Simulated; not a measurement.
**Si2F+ (singlet): correlated methods under varied settings**

What do other methods and options give for Si2F+ (singlet) at this geometry, and how long do they take?

Program: an electronic-structure code, Gaussian basis. Level of theory: the settings change from run to run. These are calculated values, not measurements.

29 further runs of the same task are left out: 8 for a known fault of the program, 7 that didn't finish, 14 set aside as unsound or not needed.

## (1) What is computed

The geometry is a PBE0/def2-TZVP stationary point (not a proven minimum) of the parent state, kept for this charge and spin.

3 atoms, charge 1, spin multiplicity 1.

Atoms are counted from 1 here; the program's logs count them from 0.

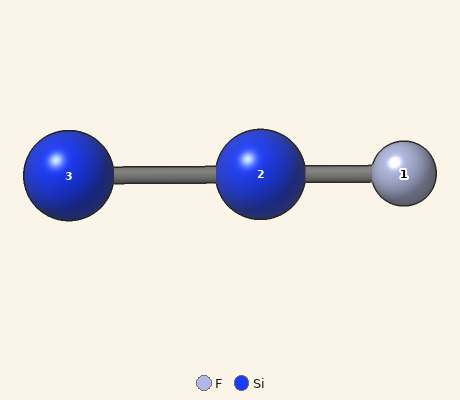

The structure; fluorine light blue, silicon blue; atoms are numbered from 1 in the order of the file.

## (2) HF/def2-mTZVP

The input, in.yaml:

```yaml
crystal:
  periodic: [false, false, false]
  atoms:
    - {symbol: F, position_ang: [0.000000, 0.000000, -1.771600]}
    - {symbol: Si, position_ang: [0.000000, 0.000000, -0.179400]}
    - {symbol: Si, position_ang: [0.000000, 0.000000, 1.951000]}
basis:
  gaussian: {orbitals: def2-mTZVP}
total_charge: 1
magnetization: {spin_polarized: false}
hamiltonian: {xc: hf}
accuracy: high
scf: {lower_state_search: off}
output: {orbitals: {seedname: orbitals}}
```

Launch:

```console
$ dft run in.yaml --threads 1 --pin off --events-out ev --progress --plain --max-ram 2393MiB
```

Log:

```text
Functional definition: HF
  name "HF"
  cite "Fock, Z. Phys. 61, 126 (1930) doi:10.1007/BF01340294"
  parent pbe
  exchange = exact_x
  correlation = 0
these checks for a lower state are left out or cut short: stability, starts, cluster_reference, orbital_swaps, neighbouring_geometries, increment
990 factors; integrals over basis functions are off by at most 9.3e-9 eV
mean field evaluation 1: about -18413.1851 eV, gradient 6.4e1 eV
mean field evaluation 2: about -18413.2152 eV, gradient 6.4e1 eV
mean field evaluation 4: about -18420.9480 eV, gradient 4.3e0 eV
mean field evaluation 8: about -18421.0426 eV, gradient 5.8e-1 eV
mean field evaluation 16: about -18421.0487 eV, gradient 2.6e-8 eV
mean field -18421.04873585 eV, -676.9610548073 hartree, gradient 7.3e-8 eV, S^2 0.000000; 0 other end points of the search recorded, 0 dependent functions left out
reference -18421.04873585 eV, -676.9610548073 hartree; 18, 18 occupied and 45, 45 virtual orbitals, 990 factors
Total energy: -18421.04873585 eV, -676.9610548073 hartree
Checks for a lower state left out: stability, starts, cluster_reference, orbital_swaps, neighbouring_geometries, increment
```

Wall time 0.57 s (1 thread of Arm Neoverse V2, shared host).

## (3) CCSD on RHF/cc-pVDZ

The input, in.yaml:

```yaml
crystal:
  periodic: [false, false, false]
  atoms:
    - {symbol: F, position_ang: [0.000000, 0.000000, -1.771600]}
    - {symbol: Si, position_ang: [0.000000, 0.000000, -0.179400]}
    - {symbol: Si, position_ang: [0.000000, 0.000000, 1.951000]}
basis:
  gaussian: {orbitals: cc-pVDZ}
total_charge: 1
magnetization: {spin_polarized: false}
correlation: {method: ccsd, electrons: outside_noble_gas}
```

Launched as before.

Log:

```text
Functional definition: HF
  name "HF"
  cite "Fock, Z. Phys. 61, 126 (1930) doi:10.1007/BF01340294"
  parent pbe
  exchange = exact_x
  correlation = 0
499 factors; integrals over basis functions are off by at most 8.6e-4 eV
mean field evaluation 1: about -18412.5906 eV, gradient 5.8e1 eV
mean field evaluation 2: about -18412.8127 eV, gradient 5.8e1 eV
mean field evaluation 4: about -18419.8420 eV, gradient 3.6e0 eV
mean field evaluation 8: about -18419.9820 eV, gradient 5.1e-1 eV
mean field evaluation 16: about -18419.9870 eV, gradient 4.1e-6 eV
mean field evaluation 32: about -18419.9869 eV, gradient 1.5e-1 eV
mean field evaluation 64: about -18411.7926 eV, gradient 1.6e1 eV
mean field evaluation 96: about -18419.9870 eV, gradient 2.9e-4 eV
mean field evaluation 128: about -18410.5592 eV, gradient 1.7e1 eV
mean field evaluation 160: about -18386.6694 eV, gradient 9.0e1 eV
mean field -18419.98700060 eV, -676.9220367563 hartree, gradient 4.1e-6 eV, S^2 0.000000; 3 other end points of the search recorded, 0 dependent functions left out; unrestricted orbitals would lower it
mean field evaluation 192: about -18420.9587 eV, gradient 3.4e-1 eV
11 core orbitals not correlated: weight in the atoms' cores, before any rotation towards them, 1.000 or more for the frozen orbitals, at most 0.000 for the correlated occupied ones
reference -18419.98700060 eV, -676.9220367563 hartree; 7, 7 occupied and 32, 32 virtual orbitals, 499 factors
second order -8.93316395 eV of doubles, -0.00000000 eV of singles
cycle   1  -9.23881339 eV  change   -3.1e-1 eV  update   1.1e-1
cycle   2  -9.60489053 eV  change   -3.7e-1 eV  update   4.7e-2
cycle   3  -9.74418184 eV  change   -1.4e-1 eV  update   3.0e-2
cycle   4  -9.74375864 eV  change    4.2e-4 eV  update   1.0e-2
cycle   5  -9.74440774 eV  change   -6.5e-4 eV  update   6.8e-3
cycle   6  -9.74850958 eV  change   -4.1e-3 eV  update   4.7e-3
cycle   7  -9.74863132 eV  change   -1.2e-4 eV  update   3.0e-3
cycle   8  -9.74862516 eV  change    6.2e-6 eV  update   1.7e-3
cycle   9  -9.74988449 eV  change   -1.3e-3 eV  update   6.8e-4
cycle  10  -9.74991130 eV  change   -2.7e-5 eV  update   3.0e-4
cycle  11  -9.74981392 eV  change    9.7e-5 eV  update   1.4e-4
cycle  12  -9.74987528 eV  change   -6.1e-5 eV  update   4.6e-5
cycle  13  -9.74988138 eV  change   -6.1e-6 eV  update   1.9e-5
cycle  14  -9.74990130 eV  change   -2.0e-5 eV  update   9.1e-6
cycle  15  -9.74990965 eV  change   -8.3e-6 eV  update   3.1e-6
Total energy: -18429.73691024 eV, -677.2803393270 hartree
```

It took 1.1 s on 1 thread of Arm Neoverse V2, shared host.

From the report: correlation -9.7499 eV; T1 0.022; largest double amplitude 0.14.

## (4) CCSD(T) on RHF/STO-3G

Changes to in.yaml since step 3:

```diff
@@ -7,5 +7,5 @@
 basis:
-  gaussian: {orbitals: cc-pVDZ}
+  gaussian: {orbitals: STO-3G, fitting: {mean_field: def2-universal-jkfit}, point_charges: [{charge: -0.50, position_ang: [4.271, -0.672, 0.250]}]}
 total_charge: 1
 magnetization: {spin_polarized: false}
-correlation: {method: ccsd, electrons: outside_noble_gas}
+correlation: {method: ccsd_t, electrons: outside_noble_gas}
```

Launched as before.

Log:

```text
Functional definition: HF
  name "HF"
  cite "Fock, Z. Phys. 61, 126 (1930) doi:10.1007/BF01340294"
  parent pbe
  exchange = exact_x
  correlation = 0
333 factors; integrals over basis functions are off by at most 7.5e-3 eV
mean field evaluation 1: about -18198.0538 eV, gradient 3.0e1 eV
mean field evaluation 2: about -18199.6454 eV, gradient 3.3e1 eV
mean field evaluation 4: about -18203.6879 eV, gradient 1.5e0 eV
mean field evaluation 8: about -18203.7068 eV, gradient 5.9e-5 eV
mean field evaluation 16: about -18203.7067 eV, gradient 5.5e-2 eV
mean field evaluation 32: about -18203.7067 eV, gradient 4.0e-2 eV
mean field evaluation 64: about -18197.0923 eV, gradient 3.5e0 eV
mean field evaluation 96: about -18185.8586 eV, gradient 1.2e0 eV
mean field -18203.70677546 eV, -668.9738850824 hartree, gradient 2.7e-6 eV, S^2 0.000000; 7 other end points of the search recorded, 0 dependent functions left out; unrestricted orbitals would lower it
mean field evaluation 128: about -18204.2774 eV, gradient 2.0e-1 eV
determinant -18203.70677546 eV, -668.9738850824 hartree, with singles and doubles -18207.58126106 eV, -669.1162698019 hartree
determinant -18203.58797854 eV, -668.9695193762 hartree, with singles and doubles -18207.47072188 eV, -669.1122075620 hartree
determinant -18203.70677546 eV, -668.9738850824 hartree, with singles and doubles -18207.58101039 eV, -669.1162605903 hartree
determinant -18203.58797854 eV, -668.9695193762 hartree, with singles and doubles -18207.47052448 eV, -669.1122003080 hartree
11 core orbitals not correlated: weight in the atoms' cores, before any rotation towards them, 0.999 or more for the frozen orbitals, at most 0.000 for the correlated occupied ones
reference -18203.70677546 eV, -668.9738850824 hartree; 7, 7 occupied and 5, 5 virtual orbitals, 333 factors
second order -3.05069845 eV of doubles, -0.00000000 eV of singles
cycle   1  -3.35130752 eV  change   -3.1e-1 eV  update   1.4e-1
cycle   2  -3.70111840 eV  change   -3.5e-1 eV  update   6.3e-2
cycle   3  -3.84523154 eV  change   -1.4e-1 eV  update   4.0e-2
cycle   4  -3.86636367 eV  change   -2.1e-2 eV  update   1.1e-2
cycle   5  -3.87448560 eV  change   -8.1e-3 eV  update   5.3e-3
cycle   6  -3.87488764 eV  change   -4.0e-4 eV  update   2.3e-3
cycle   7  -3.87472730 eV  change    1.6e-4 eV  update   1.6e-3
cycle   8  -3.87416842 eV  change    5.6e-4 eV  update   1.1e-3
cycle   9  -3.87411308 eV  change    5.5e-5 eV  update   8.5e-4
cycle  10  -3.87425160 eV  change   -1.4e-4 eV  update   6.5e-4
cycle  11  -3.87407662 eV  change    1.7e-4 eV  update   3.8e-4
cycle  12  -3.87420938 eV  change   -1.3e-4 eV  update   1.6e-4
cycle  13  -3.87415628 eV  change    5.3e-5 eV  update   5.5e-5
cycle  14  -3.87421481 eV  change   -5.9e-5 eV  update   3.2e-5
cycle  15  -3.87422923 eV  change   -1.4e-5 eV  update   1.2e-5
cycle  16  -3.87423494 eV  change   -5.7e-6 eV  update   4.7e-6
perturbative correction -0.29010410 eV, -0.0106611289 hartree
WARN: these amplitudes may be one of several solutions (largest doubles amplitude 0.28, level shift 0.06 eV)
Total energy: -18207.87111449 eV, -669.1269217192 hartree
```

Run time: 0.48 s. Hardware: 1 thread of Arm Neoverse V2, shared host.

From the report: correlation -4.1643 eV; T1 0.028; largest double amplitude 0.28. The report flags that the cluster equations may have other roots.

## (5) CCSD on RHF/def2-mTZVP

The input, in.yaml:

```yaml
crystal:
  periodic: [false, false, false]
  atoms:
    - {symbol: F, position_ang: [0.000000, 0.000000, -1.771600]}
    - {symbol: Si, position_ang: [0.000000, 0.000000, -0.179400]}
    - {symbol: Si, position_ang: [0.000000, 0.000000, 1.951000]}
basis:
  gaussian: {orbitals: def2-mTZVP}
total_charge: 1
magnetization: {spin_polarized: false}
correlation: {method: ccsd, electrons: valence}
```

The command is unchanged.

Log:

```text
Functional definition: HF
  name "HF"
  cite "Fock, Z. Phys. 61, 126 (1930) doi:10.1007/BF01340294"
  parent pbe
  exchange = exact_x
  correlation = 0
510 factors; integrals over basis functions are off by at most 1.2e-3 eV
mean field evaluation 1: about -18413.2104 eV, gradient 6.4e1 eV
mean field evaluation 2: about -18413.3194 eV, gradient 6.3e1 eV
mean field evaluation 4: about -18420.9157 eV, gradient 4.2e0 eV
mean field evaluation 8: about -18421.0430 eV, gradient 5.8e-1 eV
mean field evaluation 16: about -18421.0487 eV, gradient 1.5e-6 eV
mean field evaluation 32: about -18421.0486 eV, gradient 1.4e-1 eV
mean field evaluation 64: about -18412.9755 eV, gradient 1.4e1 eV
mean field evaluation 96: about -18421.0487 eV, gradient 2.4e-3 eV
mean field evaluation 128: about -18393.8617 eV, gradient 4.3e-1 eV
mean field evaluation 160: about -18415.7362 eV, gradient 3.5e-3 eV
mean field evaluation 192: about -18421.0487 eV, gradient 5.1e-4 eV
mean field -18421.04870798 eV, -676.9610537828 hartree, gradient 1.5e-6 eV, S^2 0.000000; 3 other end points of the search recorded, 0 dependent functions left out; unrestricted orbitals would lower it
11 core orbitals not correlated: weight in the atoms' cores, before any rotation towards them, 1.000 or more for the frozen orbitals, at most 0.000 for the correlated occupied ones
reference -18421.04870798 eV, -676.9610537828 hartree; 7, 7 occupied and 45, 45 virtual orbitals, 510 factors
second order -9.02952298 eV of doubles, -0.00000000 eV of singles
cycle   1  -9.20756446 eV  change   -1.8e-1 eV  update   1.2e-1
cycle   2  -9.58923798 eV  change   -3.8e-1 eV  update   4.7e-2
cycle   3  -9.72739908 eV  change   -1.4e-1 eV  update   2.9e-2
cycle   4  -9.72456592 eV  change    2.8e-3 eV  update   9.2e-3
cycle   5  -9.72455780 eV  change    8.1e-6 eV  update   5.7e-3
cycle   6  -9.72789016 eV  change   -3.3e-3 eV  update   3.8e-3
cycle   7  -9.72748927 eV  change    4.0e-4 eV  update   2.7e-3
cycle   8  -9.72696324 eV  change    5.3e-4 eV  update   1.5e-3
cycle   9  -9.72830642 eV  change   -1.3e-3 eV  update   6.7e-4
cycle  10  -9.72836492 eV  change   -5.9e-5 eV  update   2.8e-4
cycle  11  -9.72815687 eV  change    2.1e-4 eV  update   1.2e-4
cycle  12  -9.72825568 eV  change   -9.9e-5 eV  update   4.7e-5
cycle  13  -9.72825227 eV  change    3.4e-6 eV  update   1.7e-5
cycle  14  -9.72827168 eV  change   -1.9e-5 eV  update   8.1e-6
cycle  15  -9.72827921 eV  change   -7.5e-6 eV  update   2.9e-6
Total energy: -18430.77698718 eV, -677.3185614496 hartree
```

It took 1.7 s on 1 thread of Arm Neoverse V2, shared host.

From the report: correlation -9.7283 eV; T1 0.022; largest double amplitude 0.15.

## (6) BCCD on RHF/STO-3G

Changes to in.yaml since step 5:

```diff
@@ -7,5 +7,6 @@
 basis:
-  gaussian: {orbitals: def2-mTZVP}
+  gaussian: {orbitals: STO-3G}
 total_charge: 1
 magnetization: {spin_polarized: false}
-correlation: {method: ccsd, electrons: valence}
+correlation: {method: bccd, electrons: valence}
+output: {forces: true}
```

Launched as before.

Log:

```text
Functional definition: HF
  name "HF"
  cite "Fock, Z. Phys. 61, 126 (1930) doi:10.1007/BF01340294"
  parent pbe
  exchange = exact_x
  correlation = 0
257 factors; integrals over basis functions are off by at most 4.3e-5 eV
mean field evaluation 1: about -18196.1984 eV, gradient 3.1e1 eV
mean field evaluation 2: about -18196.2370 eV, gradient 3.1e1 eV
mean field evaluation 4: about -18201.8854 eV, gradient 3.6e0 eV
mean field evaluation 8: about -18201.9820 eV, gradient 5.7e-2 eV
mean field evaluation 16: about -18201.8539 eV, gradient 3.6e0 eV
mean field evaluation 32: about -18198.6005 eV, gradient 1.4e1 eV
mean field evaluation 64: about -18194.9228 eV, gradient 4.5e-1 eV
mean field -18201.97935371 eV, -668.9104035040 hartree, gradient 2.9e-6 eV, S^2 0.000000; 3 other end points of the search recorded, 0 dependent functions left out; unrestricted orbitals would lower it
mean field evaluation 96: about -18202.2270 eV, gradient 6.5e0 eV
11 core orbitals not correlated: weight in the atoms' cores, before any rotation towards them, 0.999 or more for the frozen orbitals, at most 0.000 for the correlated occupied ones
reference -18201.97935371 eV, -668.9104035040 hartree; 7, 7 occupied and 5, 5 virtual orbitals, 257 factors
second order -3.07267752 eV of doubles, -0.00000000 eV of singles
cycle   1  -3.31136324 eV  change   -2.5e-1 eV  update   1.4e-1
cycle   2  -3.69874890 eV  change   -3.9e-1 eV  update   7.3e-2
cycle   3  -3.80476280 eV  change   -1.1e-1 eV  update   4.1e-2
cycle   4  -3.81994315 eV  change   -1.5e-2 eV  update   1.3e-2
cycle   5  -3.83200933 eV  change   -1.2e-2 eV  update   6.4e-3
cycle   6  -3.83234375 eV  change   -3.3e-4 eV  update   2.9e-3
cycle   7  -3.82967611 eV  change    2.7e-3 eV  update   2.0e-3
cycle   8  -3.82756557 eV  change    2.1e-3 eV  update   1.2e-3
cycle   9  -3.82763941 eV  change   -7.4e-5 eV  update   9.2e-4
cycle  10  -3.82764607 eV  change   -6.7e-6 eV  update   7.2e-4
cycle  11  -3.82732532 eV  change    3.2e-4 eV  update   4.9e-4
cycle  12  -3.82783880 eV  change   -5.1e-4 eV  update   3.1e-4
cycle  13  -3.82800195 eV  change   -1.6e-4 eV  update   1.3e-4
cycle  14  -3.82791468 eV  change    8.7e-5 eV  update   5.2e-5
cycle  15  -3.82793694 eV  change   -2.2e-5 eV  update   2.2e-5
cycle  16  -3.82793954 eV  change   -2.6e-6 eV  update   6.3e-6
cycle  17  -3.82794102 eV  change   -1.5e-6 eV  update   3.2e-6
WARN: the results are in doubt because among natural orbitals full CI differs from the method by -0.141 eV
the calculation of the forces begins
Total energy: -18205.80729473 eV, -669.0510777420 hartree
Atom 0 at     0.000000     0.000000    -1.771600 Å, force     0.000000     0.000000    -0.653273 eV/Å
Atom 1 at     0.000000     0.000000    -0.179400 Å, force     0.000000    -0.000000    -1.386631 eV/Å
Atom 2 at     0.000000     0.000000     1.951000 Å, force    -0.000000     0.000000     2.039904 eV/Å
Dipole moment:     0.000000    -0.000000     0.476449 e Å
In doubt: among natural orbitals full CI differs from the method by -0.141 eV
```

Wall time 0.39 s (1 thread of Arm Neoverse V2, shared host).

From the report: correlation -3.8279 eV; largest double amplitude 0.28. The program marks this result as in doubt; its last lines say why.

## (7) MP2 on RHF/aug-cc-pVDZ

Changes to in.yaml since step 6:

```diff
@@ -7,6 +7,6 @@
 basis:
-  gaussian: {orbitals: STO-3G}
+  gaussian: {orbitals: aug-cc-pVDZ}
 total_charge: 1
 magnetization: {spin_polarized: false}
-correlation: {method: bccd, electrons: valence}
-output: {forces: true}
+correlation: {method: mp2, electrons: outside_noble_gas}
+accuracy: high
```

Same command.

Log:

```text
Functional definition: HF
  name "HF"
  cite "Fock, Z. Phys. 61, 126 (1930) doi:10.1007/BF01340294"
  parent pbe
  exchange = exact_x
  correlation = 0
1367 factors; integrals over basis functions are off by at most 3.7e-9 eV
mean field evaluation 1: about -18412.4432 eV, gradient 6.1e1 eV
mean field evaluation 2: about -18412.6698 eV, gradient 6.0e1 eV
mean field evaluation 4: about -18420.3011 eV, gradient 4.1e0 eV
mean field evaluation 8: about -18420.4522 eV, gradient 5.5e-1 eV
mean field evaluation 16: about -18420.4584 eV, gradient 4.1e-6 eV
mean field evaluation 32: about -18420.4584 eV, gradient 1.5e-7 eV
mean field evaluation 64: about -18420.4584 eV, gradient 2.6e-8 eV
mean field -18420.45839782 eV, -676.9393602848 hartree, gradient 2.6e-8 eV, S^2 0.000000; 2 other end points of the search recorded, 0 dependent functions left out; unrestricted orbitals would lower it
unrestricted determinant -18421.46141576 eV, -676.9762205142 hartree, S^2 1.0192
11 core orbitals not correlated: weight in the atoms' cores, before any rotation towards them, 1.000 or more for the frozen orbitals, at most 0.000 for the correlated occupied ones
reference -18420.45839782 eV, -676.9393602848 hartree; 7, 7 occupied and 59, 59 virtual orbitals, 1367 factors
second order -9.43040032 eV of doubles, -0.00000000 eV of singles
Total energy: -18429.88879814 eV, -677.2859211043 hartree
```

It took 3 s on 1 thread of Arm Neoverse V2, shared host.

## (8) BCCD on RHF/cc-pVDZ

Changes to in.yaml since step 7:

```diff
@@ -7,6 +7,5 @@
 basis:
-  gaussian: {orbitals: aug-cc-pVDZ}
+  gaussian: {orbitals: cc-pVDZ}
 total_charge: 1
 magnetization: {spin_polarized: false}
-correlation: {method: mp2, electrons: outside_noble_gas}
-accuracy: high
+correlation: {method: bccd, electrons: outside_noble_gas}
```

The command is unchanged.

Log:

```text
Functional definition: HF
  name "HF"
  cite "Fock, Z. Phys. 61, 126 (1930) doi:10.1007/BF01340294"
  parent pbe
  exchange = exact_x
  correlation = 0
499 factors; integrals over basis functions are off by at most 8.6e-4 eV
mean field evaluation 1: about -18412.5906 eV, gradient 5.8e1 eV
mean field evaluation 2: about -18412.8127 eV, gradient 5.8e1 eV
mean field evaluation 4: about -18419.8420 eV, gradient 3.6e0 eV
mean field evaluation 8: about -18419.9820 eV, gradient 5.1e-1 eV
mean field evaluation 16: about -18419.9870 eV, gradient 4.1e-6 eV
mean field evaluation 32: about -18419.9869 eV, gradient 1.5e-1 eV
mean field evaluation 64: about -18411.7926 eV, gradient 1.6e1 eV
mean field evaluation 96: about -18419.9870 eV, gradient 2.9e-4 eV
mean field evaluation 128: about -18410.5592 eV, gradient 1.7e1 eV
mean field evaluation 160: about -18386.6694 eV, gradient 9.0e1 eV
mean field -18419.98700060 eV, -676.9220367563 hartree, gradient 4.1e-6 eV, S^2 0.000000; 3 other end points of the search recorded, 0 dependent functions left out; unrestricted orbitals would lower it
mean field evaluation 192: about -18420.9587 eV, gradient 3.4e-1 eV
11 core orbitals not correlated: weight in the atoms' cores, before any rotation towards them, 1.000 or more for the frozen orbitals, at most 0.000 for the correlated occupied ones
reference -18419.98700060 eV, -676.9220367563 hartree; 7, 7 occupied and 32, 32 virtual orbitals, 499 factors
second order -8.93316395 eV of doubles, -0.00000000 eV of singles
cycle   1  -9.23371310 eV  change   -3.0e-1 eV  update   1.1e-1
cycle   2  -9.58272361 eV  change   -3.5e-1 eV  update   5.0e-2
cycle   3  -9.71658153 eV  change   -1.3e-1 eV  update   3.2e-2
cycle   4  -9.70565799 eV  change    1.1e-2 eV  update   1.1e-2
cycle   5  -9.70358702 eV  change    2.1e-3 eV  update   7.1e-3
cycle   6  -9.70829165 eV  change   -4.7e-3 eV  update   4.7e-3
cycle   7  -9.70819567 eV  change    9.6e-5 eV  update   3.2e-3
cycle   8  -9.70839476 eV  change   -2.0e-4 eV  update   1.7e-3
cycle   9  -9.70977614 eV  change   -1.4e-3 eV  update   8.0e-4
cycle  10  -9.71017311 eV  change   -4.0e-4 eV  update   3.8e-4
cycle  11  -9.71020188 eV  change   -2.9e-5 eV  update   1.6e-4
cycle  12  -9.71031487 eV  change   -1.1e-4 eV  update   6.6e-5
cycle  13  -9.71032024 eV  change   -5.4e-6 eV  update   2.8e-5
cycle  14  -9.71035801 eV  change   -3.8e-5 eV  update   1.3e-5
cycle  15  -9.71036554 eV  change   -7.5e-6 eV  update   5.4e-6
cycle  16  -9.71036798 eV  change   -2.4e-6 eV  update   2.2e-6
Total energy: -18429.69736858 eV, -677.2788861977 hartree
```

Wall time 1.2 s (1 thread of Arm Neoverse V2, shared host).

From the report: correlation -9.7104 eV; largest double amplitude 0.14.

(Continued in part 2 of 2.)
